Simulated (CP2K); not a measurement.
# OCS (carbonyl sulfide) at HF/3-21G

What is the vertical ionisation energy of OCS (carbonyl sulfide) at HF/3-21G? 

The calculation is run with CP2K 2026.2.

12 further runs of the same task are left out: 10 that didn't finish, 2 set aside as unsound or not needed.

**Measured values to compare with.**

NIST CCCBDB quotes, for the gas: dipole moment 0.71 D.

The runs below are set against these values where they give the same quantity.

### 1 The structure to begin with

The species is OCS (3 atoms), meant as a singlet with charge 0. As SMILES, `O=C=S`. The coordinates come from a PBE0-D4/def2-TZVP relaxation.

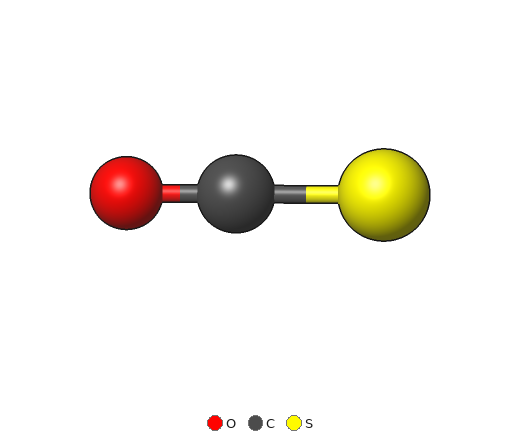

The structure, seen from a chosen angle (oxygen red, carbon dark grey, sulfur yellow).

### 2 The energy at HF/3-21G

run.inp reads:

```
&GLOBAL
   PROJECT_NAME run
   RUN_TYPE ENERGY
   PRINT_LEVEL MEDIUM
&END GLOBAL

&FORCE_EVAL
   METHOD QUICKSTEP
   &DFT
      BASIS_SET_FILE_NAME ./3_21g.basis
      POTENTIAL_FILE_NAME POTENTIAL
      CHARGE 0
      MULTIPLICITY 1
      # Quickstep
      &QS
         METHOD GAPW
         EPS_DEFAULT 1.0E-10
      &END QS
      # plane-wave cutoff in Ry
      &MGRID
         CUTOFF 280
         REL_CUTOFF 50
         NGRIDS 4
      &END MGRID
      &POISSON
         PERIODIC NONE
         POISSON_SOLVER MULTIPOLE
      &END POISSON
      &SCF
         SCF_GUESS ATOMIC
         EPS_SCF 1.0E-07
         MAX_SCF 150
         ADDED_MOS 10
         &DIAGONALIZATION
            ALGORITHM STANDARD
         &END DIAGONALIZATION
         &MIXING
            METHOD DIRECT_P_MIXING
            ALPHA 0.4
         &END MIXING
      &END SCF
      &XC
         &XC_FUNCTIONAL NONE
         &END XC_FUNCTIONAL
         &HF
            FRACTION 1
            &SCREENING
               EPS_SCHWARZ 1.0E-10
               SCREEN_ON_INITIAL_P F
            &END SCREENING
            &INTERACTION_POTENTIAL
               POTENTIAL_TYPE COULOMB
            &END INTERACTION_POTENTIAL
            &MEMORY
               MAX_MEMORY 1050
            &END MEMORY
         &END HF
      &END XC
      &PRINT
         &MOMENTS
            PERIODIC F
            REFERENCE COM
            MAX_MOMENT 1
         &END MOMENTS
         &MO ON
            ENERGIES T
            OCCUPATION_NUMBERS T
            NDIGITS 6
            &EACH
               QS_SCF 0
            &END EACH
            ADD_LAST NUMERIC
         &END MO
         &LOWDIN ON
         &END LOWDIN
         &HIRSHFELD OFF
         &END HIRSHFELD
      &END PRINT
   &END DFT
   # structure
   &SUBSYS
      &CELL
         ABC [angstrom] 8.9 8.4 8.2
         PERIODIC NONE
      &END CELL
      &COORD
         SCALED T
         O    0.60902865   0.58575119   0.57471829
         C    0.51630393   0.51282143   0.51117317
         S    0.39097135   0.41424881   0.42528171
      &END COORD
      &KIND O
         BASIS_SET 3-21G
         POTENTIAL ALL
         LEBEDEV_GRID 194
         RADIAL_GRID 100
      &END KIND
      &KIND C
         BASIS_SET 3-21G
         POTENTIAL ALL
         LEBEDEV_GRID 194
         RADIAL_GRID 100
      &END KIND
      &KIND S
         BASIS_SET 3-21G
         POTENTIAL ALL
         LEBEDEV_GRID 194
         RADIAL_GRID 100
      &END KIND
   &END SUBSYS
&END FORCE_EVAL
```

Command:

```
OMP_NUM_THREADS=1 cp2k.psmp -i run.inp > run.out 2>&1
```

Output:

```text
CP2K| version string:                                       CP2K version 2026.2
[...]
 GLOBAL| Method name                                                        CP2K
[...]
 GLOBAL| Run type                                                         ENERGY
[...]
 DFT| Spin restricted Kohn-Sham (RKS) calculation                            RKS
 DFT| Multiplicity                                                             1
[...]
 DFT| Charge                                                                   0
[...]
 QS| Method:                                                                GAPW
[...]
 QS| Density cutoff [a.u.]:                                                140.0
[...]
 QS| Relative density cutoff [a.u.]:                                        25.0
[...]
                             - Atoms:                                          3
[...]
                             - Spherical basis functions:                     31
[...]
 Number of electrons:                                                         30
[...]
     1 P_Mix/Diag. 0.40E+00    0.5     0.64177425      -508.4061794415 -5.08E+02
[...]
    18 DIIS/Diag.  0.30E-07    0.1     0.00000007      -507.6645415099 -2.84E-13
  *** SCF run converged in    18 steps ***
[...]
  Overlap energy of the core charge distribution:               0.00001016364663
  Self energy of the core charge distribution:               -273.96635897575982
  Core Hamiltonian energy:                                   -239.98891882839109
  Hartree energy:                                              49.16600085044021
  Exchange-correlation energy:                                  0.00000000000000
  Hartree-Fock Exchange energy:                               -38.30085255099568
[...]
                     Mulliken Population Analysis
 #  Atom  Element  Kind  Atomic population                           Net charge
       1     O        1          8.488804                             -0.488804
       2     C        2          5.790770                              0.209230
       3     S        3         15.720425                              0.279575
 # Total charge                             30.000000                 -0.000000
[...]
  Dipole moment [Debye]
    X=  0.6409614E-01 Y=  0.4976013E-01 Z=  0.4311941E-01  Total=      0.0918894
 ENERGY| Total FORCE_EVAL ( QS ) energy [hartree]           -507.664541509945821
[...]
```

Run time: 3.3 s. Hardware: 1 thread of Arm Neoverse V2, shared host; peak memory 0.38 GiB.

### 3 The doublet cation

mol.inp reads:

```
&GLOBAL
   PROJECT mol
   RUN_TYPE ENERGY
   PRINT_LEVEL MEDIUM
&END GLOBAL
&FORCE_EVAL
   METHOD QS
   &DFT
      BASIS_SET_FILE_NAME ./3_21g.basis
      POTENTIAL_FILE_NAME POTENTIAL
      CHARGE 1
      MULTIPLICITY 2
      UKS T
      &QS
         METHOD GAPW
         EPS_DEFAULT 1.0E-10
      &END QS
      &MGRID
         CUTOFF 280
         REL_CUTOFF 50
         NGRIDS 4
      &END MGRID
      &POISSON
         PERIODIC NONE
         POISSON_SOLVER MULTIPOLE
      &END POISSON
      &SCF
         SCF_GUESS ATOMIC
         EPS_SCF 1.0E-06
         MAX_SCF 40
         &OT ON
            MINIMIZER DIIS
            PRECONDITIONER FULL_ALL
         &END OT
         &OUTER_SCF
            EPS_SCF 1.0E-06
            MAX_SCF 8
         &END OUTER_SCF
      &END SCF
      &XC
         &XC_FUNCTIONAL NONE
         &END XC_FUNCTIONAL
         &HF
            FRACTION 1
            &SCREENING
               EPS_SCHWARZ 1.0E-10
               SCREEN_ON_INITIAL_P F
            &END SCREENING
            &INTERACTION_POTENTIAL
               POTENTIAL_TYPE COULOMB
            &END INTERACTION_POTENTIAL
            &MEMORY
               MAX_MEMORY 1050
            &END MEMORY
         &END HF
      &END XC
      &PRINT
         &MOMENTS
            PERIODIC F
            REFERENCE COM
            MAX_MOMENT 1
         &END MOMENTS
         &MO_CUBES
            NLUMO 3
            NHOMO -1
            WRITE_CUBE F
         &END MO_CUBES
         &LOWDIN ON
         &END LOWDIN
         &HIRSHFELD OFF
         &END HIRSHFELD
         &MO_MOLDEN ON
            NDIGITS 8
            NLUMO 3
         &END MO_MOLDEN
      &END PRINT
   &END DFT
   &SUBSYS
      &CELL
         ABC [angstrom] 8.9 8.4 8.2
         PERIODIC NONE
      &END CELL
      &COORD
         O      5.420355     4.920310     4.712690
         C      4.595105     4.307700     4.191620
         S      3.479645     3.479690     3.487310
      &END COORD
      &KIND O
         BASIS_SET 3-21G
         POTENTIAL ALL
         LEBEDEV_GRID 194
         RADIAL_GRID 100
      &END KIND
      &KIND C
         BASIS_SET 3-21G
         POTENTIAL ALL
         LEBEDEV_GRID 194
         RADIAL_GRID 100
      &END KIND
      &KIND S
         BASIS_SET 3-21G
         POTENTIAL ALL
         LEBEDEV_GRID 194
         RADIAL_GRID 100
      &END KIND
   &END SUBSYS
&END FORCE_EVAL
```

Command:

```
OMP_NUM_THREADS=1 cp2k.psmp mol.inp > mol.out
```

Output:

```text
CP2K| version string:                                       CP2K version 2026.2
[...]
 GLOBAL| Method name                                                        CP2K
[...]
 GLOBAL| Run type                                                         ENERGY
[...]
 DFT| Spin unrestricted (spin-polarized) Kohn-Sham calculation               UKS
 DFT| Multiplicity                                                             2
[...]
 DFT| Charge                                                                   1
[...]
 QS| Method:                                                                GAPW
[...]
 QS| Density cutoff [a.u.]:                                                140.0
[...]
 QS| Relative density cutoff [a.u.]:                                        25.0
[...]
                             - Atoms:                                          3
[...]
                             - Spherical basis functions:                     31
[...]
 Number of electrons:                                                         15
[...]
     1 OT DIIS     0.15E+00    0.6     0.25435938      -496.0254365574 -4.96E+02
[...]
    18 OT DIIS     0.15E+00    0.2     0.00000068      -507.2891868912 -7.66E-10
  *** SCF run converged in    18 steps ***
[...]
  Overlap energy of the core charge distribution:               0.00001016364311
  Self energy of the core charge distribution:               -273.96635897575982
  Core Hamiltonian energy:                                   -240.33694733742834
  Hartree energy:                                              49.59956592996968
  Exchange-correlation energy:                                  0.00000000000000
  Hartree-Fock Exchange energy:                               -38.00510215438752
[...]
                     Mulliken Population Analysis
 #  Atom  Element  Kind  Atomic population (alpha,beta) Net charge  Spin moment
       1     O        1         4.442330     3.762826    -0.205156     0.679504
       2     C        2         2.569737     3.219119     0.211144    -0.649382
       3     S        3         7.987932     7.018055     0.994013     0.969877
 # Total charge and spin       15.000000    14.000000     1.000000     1.000000
[...]
  Dipole moment [Debye]
    X= -0.6872992E+00 Y= -0.5093962E+00 Z= -0.4322604E+00  Total=      0.9584956
[...]
 HOMO - LUMO gap [eV] :   10.059408
 ENERGY| Total FORCE_EVAL ( QS ) energy [hartree]           -507.289186891208715
[...]
```

Wall time 14 s (1 thread of Arm Neoverse V2, shared host); peak memory 0.4 GiB.

### 4 Results

At HF/3-21G:

| quantity | value |
| --- | --- |
| singlet OCS: total energy | -507.66454 Eh |
| singlet OCS: dipole moment | 0.09 D |
| singlet OCS: HOMO energy | -11.32 eV |
| singlet OCS: LUMO energy | 3.38 eV |
| singlet OCS: HOMO–LUMO gap | 14.70 eV |
| doublet cation: total energy | -507.28919 Eh |
| doublet cation: HOMO energy (highest over α and β) | -19.17 eV |
| doublet cation: LUMO energy (lowest over α and β) | -9.11 eV |
| doublet cation: ⟨S²⟩ | 0.917 |
| vertical ionisation energy (to the doublet cation) | 10.214 eV |

Removing an electron at fixed nuclei costs 10.21 eV (236 kcal/mol). −ε(HOMO) before ionisation, 11.32 eV, is 1.11 eV above this ionisation energy. At HF/3-21G: The measured dipole moment is 0.71 D (NIST CCCBDB); the computed value is 0.62 D (87 %) too low. ⟨S²⟩ (doublet cation) is 0.92 where a pure doublet has 0.75: the reference is spin-contaminated.
